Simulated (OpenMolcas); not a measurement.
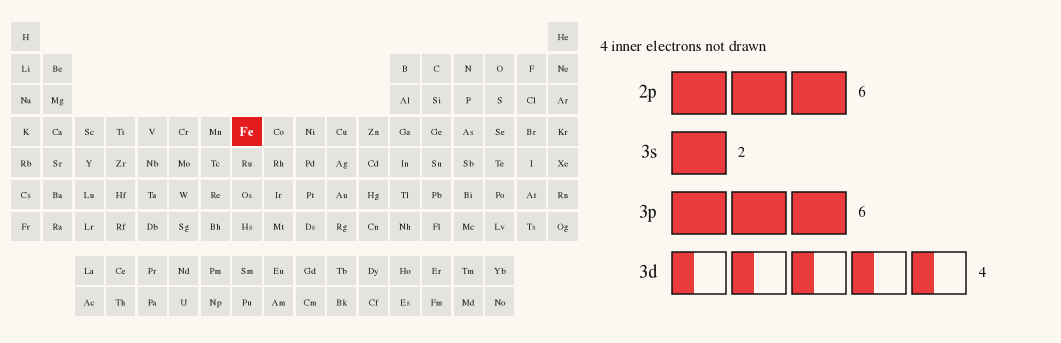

*Left, the place of iron in the periodic table; right, the outer shells of the leading configuration of the lowest level: a box for each of the 2l + 1 orbitals, shaded by the share of the shell that is filled, with the electron count at the right.*

**Multiconfigurational calculation: Fe⁴⁺ (part 1 of 2)**

System: Fe⁴⁺, among 6 point charges of −2 e at 2.02 Å, tetragonal octahedron (D4h), axial distortion 1.16, whose field is part of the energies.
Method: state-averaged CASSCF, active space 4 electrons in the shell 3d, basis ANO-RCC-VDZP, DKH2 scalar Hamiltonian, spin-orbit coupling by RASSI with atomic mean-field integrals (OpenMolcas).

Summary:

- outcome: converged
- energy of the lowest spin-free term: −1279.50853 hartree
- energy of the lowest spin-orbit level: −1279.50945 hartree
- largest spread among components of a term: 0.0 cm⁻¹
- hardware: 1 thread of Arm Neoverse V2, 24 GiB of memory available, shared host
- wall time: 20 s
- peak memory: 0.35 GiB

Notes:

Without dynamic correlation the splittings between terms come out too large, often by 20 to 50 %. To bear in mind: point charges lack covalency, field too small at true ligand charges; small active space favours high spin, ground spin may be wrong.

The input:
```
&GATEWAY
Coord
1

Fe 0.0 0.0 0.0
Basis=ANO-RCC-VDZP
Group=XYZ
NoMove
AngMom=0.0 0.0 0.0
AMFI
XField
3 Angstrom 0
2.020000 0.000000 0.000000 -2.000000
0.000000 2.020000 0.000000 -2.000000
0.000000 0.000000 2.343200 -2.000000
&SEWARD
&RASSCF
FileOrb=start.orb
Symmetry=1
Spin=5
nActEl=4 0 0
Inactive=3 6
Ras2=5 0
CIRoot=5 5 1
SDav=5
CIMx=300
Iter=120 100
PrWF=0.3
OrbListing=Nothing
MaxOrb=0
>>> COPY $Project.JobIph JOB001
&RASSCF
FileOrb=start.orb
Symmetry=1
Spin=3
nActEl=4 0 0
Inactive=3 6
Ras2=5 0
CIRoot=45 45 1
SDav=45
CIMx=300
Iter=120 100
PrWF=0.3
OrbListing=Nothing
MaxOrb=0
>>> COPY $Project.JobIph JOB002
&RASSCF
FileOrb=start.orb
Symmetry=1
Spin=1
nActEl=4 0 0
Inactive=3 6
Ras2=5 0
CIRoot=50 50 1
SDav=50
CIMx=300
Iter=120 100
PrWF=0.3
OrbListing=Nothing
MaxOrb=0
>>> COPY $Project.JobIph JOB003
&RASSI
NrOfJobIphs=3 5 45 50
1 2 3 4 5
1 2 3 4 5 6 7 8 9 10 11 12 13 14 15 16 17 18 19 20 21 22 23 24 25 26 27
28 29 30 31 32 33 34 35 36 37 38 39 40 41 42 43 44 45
1 2 3 4 5 6 7 8 9 10 11 12 13 14 15 16 17 18 19 20 21 22 23 24 25 26 27
28 29 30 31 32 33 34 35 36 37 38 39 40 41 42 43 44 45 46 47 48 49 50
IphNames
JOB001
JOB002
JOB003
EJob
SpinOrbit
DIPRint=1.0
SOCoupling=1000.0
Subsets=2
Property=9
'ANGMOM' 1 'ANGMOM' 2 'ANGMOM' 3 'MLTPL  1' 1 'MLTPL  1' 2 'MLTPL  1' 3
'AMFI' 1 'AMFI' 2 'AMFI' 3
SOProperty=3
'ANGMOM' 1 'ANGMOM' 2 'ANGMOM' 3
```

The file start.orb holds starting orbitals from an earlier step. A driver script formed the levels outside the program, from RASSI's spin-orbit matrix and the active-space energies, averaged over the components of each term or state.

Run as:
```bash
OMP_NUM_THREADS=1 MOLCAS_MEM=1689 MOLCAS_PROJECT=a pymolcas a.inp > a.log  # once for each step of the input, in one work folder
```

Output (extracts):
```
--- SEWARD ---
Basis set label: FE.ANO-RCC...5S4P2D1F.

      Electronic valence basis set:
      ------------------
      Associated Effective Charge  26.000000 au
      Associated Actual Charge     26.000000 au
      Nuclear Model: Point charge

      Shell  nPrim  nBasis  Cartesian Spherical Contaminant
         s      21       5        X
         p      15       4        X
         d      10       2                 X
         f       6       1                 X
                  Relativistic Douglas-Kroll-Hess integrals:
                    - DKH order of Hamiltonian: 2
                    - DKH order of Properties : 0
                  Atomic mean-field integrals
--- RASSCF ---
Wave function specifications:
      -----------------------------

      Number of closed shell electrons          18
      Number of electrons in active shells       4
      Max number of holes in RAS1 space          0
      Max nr of electrons in RAS3 space          0
      Number of inactive orbitals                9
      Number of active orbitals                  5
      Number of secondary orbitals              20
      Spin quantum number                      2.0
      State symmetry                             1
Orbital specifications:
      -----------------------

      Symmetry species                           1   2
                                                ag  au
      Frozen orbitals                            0   0
      Inactive orbitals                          3   6
      Active orbitals                            5   0
      RAS1 orbitals                              0   0
      RAS2 orbitals                              5   0
      RAS3 orbitals                              0   0
      Secondary orbitals                         7  13
      Deleted orbitals                           0   0
      Number of basis functions                 15  19
      Number of CSFs                             5
      Number of root(s) required                 5
      Iter CI   SX   CI       RASSCF       Energy    max ROT     max BLB   max BLB  Level Ln srch  Step   QN
          iter iter root      energy       change     param      element    value   shift minimum  type update
 Nr of preliminary CI iterations:   1
      Total energies have been shifted. Add                -1000.00 au
        1   1    6    0  -278.90603761    0.00E+00  -2.39E-01*   4  10 2 -6.55E-01*  0.00   0.00    SX    NO
        2   1    6    0  -279.47819935   -5.72E-01*  2.53E-02    6  12 2  2.41E-01*  0.00   0.00    SX    NO
        3   1    5    0  -279.49417789   -1.60E-02*  2.17E-02    4  10 2 -3.66E-02*  0.00   0.00    SX    NO
        4   1    5    0  -279.49587808   -1.70E-03*  9.26E-03    6  12 2  2.29E-02*  0.00   0.00    SX    NO
        5   1    5    0  -279.49622339   -3.45E-04*  3.00E-03    5  11 2 -1.02E-02*  0.00   0.68    QN   YES
        6   1    4    0  -279.49632406   -1.01E-04* -1.04E-04    4  10 2 -1.15E-04*  0.00   1.02    QN   YES
        7   1    4    0  -279.49632410   -3.57E-08*  7.00E-05    6  10 1 -4.40E-05   0.00   0.86    QN   YES
        8   1    3    0  -279.49632410   -2.48E-09  -1.89E-05    6  10 1  1.64E-05   0.00   0.71    QN   YES
      Convergence after  8 iterations
        9   1    3    0  -279.49632410   -5.78E-10  -1.89E-05    5  11 2 -5.78E-07   0.00   0.71    QN   YES
      Natural orbitals and occupation numbers for root  1
      sym 1:   1.000000   1.000000   1.000000   1.000000   0.000000
      Natural orbitals and occupation numbers for root  2
      sym 1:  -0.000000   1.000000   1.000000   1.000000   1.000000
      Natural orbitals and occupation numbers for root  3
      sym 1:   1.000000   1.000000   0.000000   1.000000   1.000000
::    RASSCF root number  1 Total energy:  -1279.50853375
::    RASSCF root number  2 Total energy:  -1279.49951450
::    RASSCF root number  3 Total energy:  -1279.49312851
::    RASSCF root number  4 Total energy:  -1279.49022187
::    RASSCF root number  5 Total energy:  -1279.49022187
--- RASSCF ---
Wave function specifications:
      -----------------------------

      Number of closed shell electrons          18
      Number of electrons in active shells       4
      Max number of holes in RAS1 space          0
      Max nr of electrons in RAS3 space          0
      Number of inactive orbitals                9
      Number of active orbitals                  5
      Number of secondary orbitals              20
      Spin quantum number                      1.0
      State symmetry                             1
Orbital specifications:
      -----------------------

      Symmetry species                           1   2
                                                ag  au
      Frozen orbitals                            0   0
      Inactive orbitals                          3   6
      Active orbitals                            5   0
      RAS1 orbitals                              0   0
      RAS2 orbitals                              5   0
      RAS3 orbitals                              0   0
      Secondary orbitals                         7  13
      Deleted orbitals                           0   0
      Number of basis functions                 15  19
      Number of CSFs                            45
      Number of root(s) required                45
      Iter CI   SX   CI       RASSCF       Energy    max ROT     max BLB   max BLB  Level Ln srch  Step   QN
          iter iter root      energy       change     param      element    value   shift minimum  type update
 Nr of preliminary CI iterations:   1
      Total energies have been shifted. Add                -1000.00 au
        1   1    5    0  -279.30943818    0.00E+00   1.46E-02    5  12 1 -1.72E-02*  0.00   0.00    SX    NO
        2   1    5    0  -279.31025631   -8.18E-04* -4.67E-03    5  11 2 -1.40E-02*  0.00   0.00    SX    NO
        3   1    5    0  -279.31035949   -1.03E-04*  2.32E-03    5  11 2  5.33E-03*  0.00   0.00    SX    NO
        4   1    5    0  -279.31038067   -2.12E-05*  1.05E-03    5  11 2 -2.54E-03*  0.00   0.00    SX    NO
        5   1    4    0  -279.31038518   -4.51E-06* -3.33E-04    5  11 2  1.17E-03*  0.00   0.68    QN   YES
        6   1    3    0  -279.31038640   -1.22E-06*  4.00E-06    6  10 1 -1.98E-06   0.00   1.00    QN   YES
        7   1    2    0  -279.31038640   -1.16E-11   1.55E-06    6  10 1  1.23E-06   0.00   0.69    QN   YES
      Convergence after  7 iterations
        8   1    2    0  -279.31038640   -3.41E-12   1.55E-06    6   9 1  2.91E-08   0.00   0.69    QN   YES
      Natural orbitals and occupation numbers for root  1
      sym 1:   1.024738   0.960531   0.168800   0.520157   1.325774
      Natural orbitals and occupation numbers for root  2
      sym 1:   1.024738   1.325774   0.168800   0.520157   0.960531
      Natural orbitals and occupation numbers for root  3
      sym 1:   0.898543   0.933600   1.050295   0.183963   0.933600
::    RASSCF root number  1 Total energy:  -1279.38309883
::    RASSCF root number  2 Total energy:  -1279.38309883
::    RASSCF root number  3 Total energy:  -1279.38222087
::    RASSCF root number  4 Total energy:  -1279.38189621
::    RASSCF root number  5 Total energy:  -1279.37728823
::    RASSCF root number  6 Total energy:  -1279.37572340
::    RASSCF root number  7 Total energy:  -1279.37572340
::    RASSCF root number  8 Total energy:  -1279.37492935
::    RASSCF root number  9 Total energy:  -1279.37391144
::    RASSCF root number 10 Total energy:  -1279.37026753
::    RASSCF root number 11 Total energy:  -1279.37026753
::    RASSCF root number 12 Total energy:  -1279.36374796
::    RASSCF root number 13 Total energy:  -1279.36350871
::    RASSCF root number 14 Total energy:  -1279.36350871
::    RASSCF root number 15 Total energy:  -1279.36063521
::    RASSCF root number 16 Total energy:  -1279.35910885
::    RASSCF root number 17 Total energy:  -1279.35732408
::    RASSCF root number 18 Total energy:  -1279.35732408
::    RASSCF root number 19 Total energy:  -1279.35234603
::    RASSCF root number 20 Total energy:  -1279.35068321
::    RASSCF root number 21 Total energy:  -1279.35068321
::    RASSCF root number 22 Total energy:  -1279.34797323
::    RASSCF root number 23 Total energy:  -1279.34436220
::    RASSCF root number 24 Total energy:  -1279.34436220
::    RASSCF root number 25 Total energy:  -1279.34410125
::    RASSCF root number 26 Total energy:  -1279.34318692
::    RASSCF root number 27 Total energy:  -1279.34302694
::    RASSCF root number 28 Total energy:  -1279.33698710
::    RASSCF root number 29 Total energy:  -1279.33694781
::    RASSCF root number 30 Total energy:  -1279.33694781
--- RASSCF ---
Wave function specifications:
      -----------------------------

      Number of closed shell electrons          18
      Number of electrons in active shells       4
      Max number of holes in RAS1 space          0
      Max nr of electrons in RAS3 space          0
      Number of inactive orbitals                9
      Number of active orbitals                  5
      Number of secondary orbitals              20
      Spin quantum number                      0.0
      State symmetry                             1
Orbital specifications:
      -----------------------

      Symmetry species                           1   2
                                                ag  au
      Frozen orbitals                            0   0
      Inactive orbitals                          3   6
      Active orbitals                            5   0
      RAS1 orbitals                              0   0
      RAS2 orbitals                              5   0
      RAS3 orbitals                              0   0
      Secondary orbitals                         7  13
      Deleted orbitals                           0   0
      Number of basis functions                 15  19
      Number of CSFs                            50
      Number of root(s) required                50
      Iter CI   SX   CI       RASSCF       Energy    max ROT     max BLB   max BLB  Level Ln srch  Step   QN
          iter iter root      energy       change     param      element    value   shift minimum  type update
 Nr of preliminary CI iterations:   1
      Total energies have been shifted. Add                -1000.00 au
        1   1    5    0  -279.21789896    0.00E+00  -7.22E-03    5  12 1 -8.57E-03*  0.00   0.00    SX    NO
        2   1    5    0  -279.21811245   -2.13E-04* -2.25E-03    6  10 2 -7.15E-03*  0.00   0.00    SX    NO
        3   1    5    0  -279.21813839   -2.59E-05*  1.12E-03    6  10 2  2.65E-03*  0.00   0.00    SX    NO
        4   1    4    0  -279.21814362   -5.23E-06* -5.03E-04    6  10 2 -1.26E-03*  0.00   0.00    SX    NO
        5   1    4    0  -279.21814471   -1.09E-06*  1.58E-04    6  10 2  5.72E-04*  0.00   0.69    QN   YES
        6   1    2    0  -279.21814499   -2.87E-07* -1.31E-06    6  10 1 -6.49E-07   0.00   1.00    QN   YES
        7   1    2    0  -279.21814499   -1.82E-12  -4.78E-07    6  10 1  3.62E-07   0.00   0.85    QN   YES
      Convergence after  7 iterations
        8   1    2    0  -279.21814499   -9.09E-13  -4.78E-07    4  12 2 -9.25E-09   0.00   0.85    QN   YES
      Natural orbitals and occupation numbers for root  1
      sym 1:   0.832481   1.213376   0.194094   1.213376   0.546673
      Natural orbitals and occupation numbers for root  2
      sym 1:   1.071966   1.335732   0.116045   0.921669   0.554589
      Natural orbitals and occupation numbers for root  3
      sym 1:   0.554589   1.335732   0.116045   0.921669   1.071966
::    RASSCF root number  1 Total energy:  -1279.32521637
::    RASSCF root number  2 Total energy:  -1279.32476505
::    RASSCF root number  3 Total energy:  -1279.32476505
::    RASSCF root number  4 Total energy:  -1279.32395286
::    RASSCF root number  5 Total energy:  -1279.31579783
::    RASSCF root number  6 Total energy:  -1279.31579783
::    RASSCF root number  7 Total energy:  -1279.31555516
::    RASSCF root number  8 Total energy:  -1279.31439814
::    RASSCF root number  9 Total energy:  -1279.31414373
::    RASSCF root number 10 Total energy:  -1279.31402096
::    RASSCF root number 11 Total energy:  -1279.31218173
::    RASSCF root number 12 Total energy:  -1279.31165959
::    RASSCF root number 13 Total energy:  -1279.31165959
::    RASSCF root number 14 Total energy:  -1279.30752692
::    RASSCF root number 15 Total energy:  -1279.30723278
::    RASSCF root number 16 Total energy:  -1279.30723278
::    RASSCF root number 17 Total energy:  -1279.30559393
::    RASSCF root number 18 Total energy:  -1279.30011821
::    RASSCF root number 19 Total energy:  -1279.30009604
::    RASSCF root number 20 Total energy:  -1279.29655109
::    RASSCF root number 21 Total energy:  -1279.29655109
::    RASSCF root number 22 Total energy:  -1279.29528565
::    RASSCF root number 23 Total energy:  -1279.27284257
::    RASSCF root number 24 Total energy:  -1279.26333411
::    RASSCF root number 25 Total energy:  -1279.25991796
::    RASSCF root number 26 Total energy:  -1279.25635896
::    RASSCF root number 27 Total energy:  -1279.25635896
::    RASSCF root number 28 Total energy:  -1279.25178482
::    RASSCF root number 29 Total energy:  -1279.22700194
::    RASSCF root number 30 Total energy:  -1279.22516773
```

(Continued in part 2.)
